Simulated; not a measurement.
**Single-point calculation, with input and output: C2H6FNSi**

System: C2H6FNSi.
Method: RHF, rpa/def2-mTZVPP.

Some settings of this run were made unusual or wrong on purpose. The geometry comes from this level: PBE0-D4/def2-TZVP.

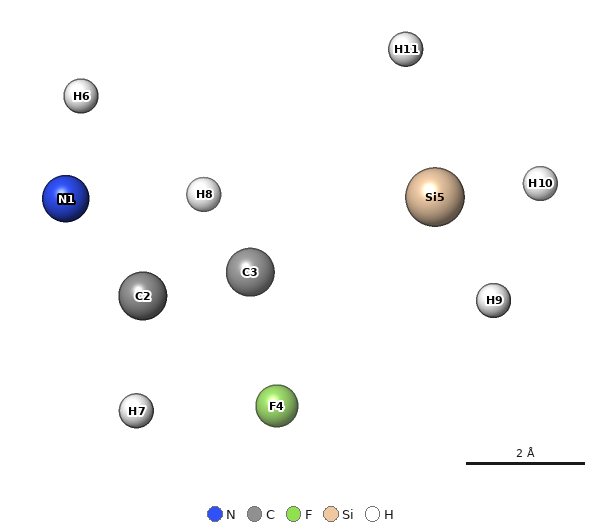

Fig. 1: The input geometry (ball-and-stick view, seen at a tilt; atoms are numbered from 1 in the order of the input). Sticks are drawn by distance; a stretched bond gets none, so the picture shows separate pieces.

**Input file**
```yaml
crystal:
  periodic: [false, false, false]
  atoms:
    - {symbol: N, position_ang: [-3.531087, 0.862853, 1.938933]}
    - {symbol: C, position_ang: [-1.408795, -0.197217, 2.198065]}
    - {symbol: C, position_ang: [0.129054, -1.452365, 0.187005]}
    - {symbol: F, position_ang: [1.893874, -3.064176, 1.287888]}
    - {symbol: Si, position_ang: [1.892666, 0.992428, -1.808784]}
    - {symbol: H, position_ang: [-4.185042, 0.707715, 0.126314]}
    - {symbol: H, position_ang: [-0.504488, -0.161890, 4.057788]}
    - {symbol: H, position_ang: [-1.094857, -2.594202, -1.034643]}
    - {symbol: H, position_ang: [3.462991, 2.583337, -0.119181]}
    - {symbol: H, position_ang: [3.499253, -0.346177, -3.675744]}
    - {symbol: H, position_ang: [-0.029982, 2.561980, -3.118523]}
basis:
  gaussian: {orbitals: def2-mTZVPP}
hamiltonian: {xc: {name: HF}, pseudopotentials: {relativity: none}}
correlation: {method: rpa, electrons: outside_noble_gas}
accuracy: high
```

Hardware: 4 threads of Arm Neoverse V2, 23 GiB of memory available, shared host.

Command:
```bash
dft run in.yaml --threads 4 --pin off --events-out ev --progress --plain --max-ram 10444MiB
```

**The program's output**
```
Functional definition: HF
  name "HF"
  cite "Fock, Z. Phys. 61, 126 (1930) doi:10.1007/BF01340294"
  parent pbe
  exchange = exact_x
  correlation = 0
2756 factors; integrals over basis functions are off by at most 2.2e-7 eV
mean field evaluation 1: about -14137.1392 eV, gradient 7.8e1 eV
mean field evaluation 2: about -14137.1743 eV, gradient 7.8e1 eV
mean field evaluation 4: about -14152.1258 eV, gradient 3.8e1 eV
mean field evaluation 8: about -14159.4139 eV, gradient 6.8e0 eV
mean field evaluation 16: about -14160.0431 eV, gradient 8.9e-3 eV
mean field evaluation 32: about -14160.0146 eV, gradient 1.8e0 eV
mean field evaluation 64: about -14146.7852 eV, gradient 4.9e1 eV
mean field evaluation 96: about -14150.8819 eV, gradient 1.9e1 eV
mean field evaluation 128: about -14159.3658 eV, gradient 6.8e0 eV
mean field -14160.04310433 eV, -520.3719860622 hartree, gradient 2.5e-8 eV, S^2 0.000000; 6 other end points of the search recorded, 0 dependent functions left out; unrestricted orbitals would lower it
mean field evaluation 160: about -14176.9506 eV, gradient 2.7e-4 eV
unrestricted determinant -14176.95063755 eV, -520.9933264476 hartree, S^2 7.0698
9 core orbitals not correlated: weight in the atoms' cores, before any rotation towards them, 1.000 or more for the frozen orbitals, at most 0.000 for the correlated occupied ones
reference -14160.04310433 eV, -520.3719860622 hartree; 15, 15 occupied and 119, 119 virtual orbitals, 2756 factors
Total energy: -14187.50094798 eV, -521.3810432047 hartree
```

**Outcome**

| quantity | value |
| --- | --- |
| outcome | converged |
| total energy | −14187.5009 eV |
| mean-field energy | −14160.0431 eV |
| SCF solution under orbital rotations | stable within restricted orbitals |
| wall time | 19 s (CPU time 70 s) |
| peak memory | 0.81 GiB |

**What went wrong**

The input was spoiled on purpose: the coordinates are scaled as if typed in the wrong unit. The program still converged, but the numbers can't be taken as results for the intended system.
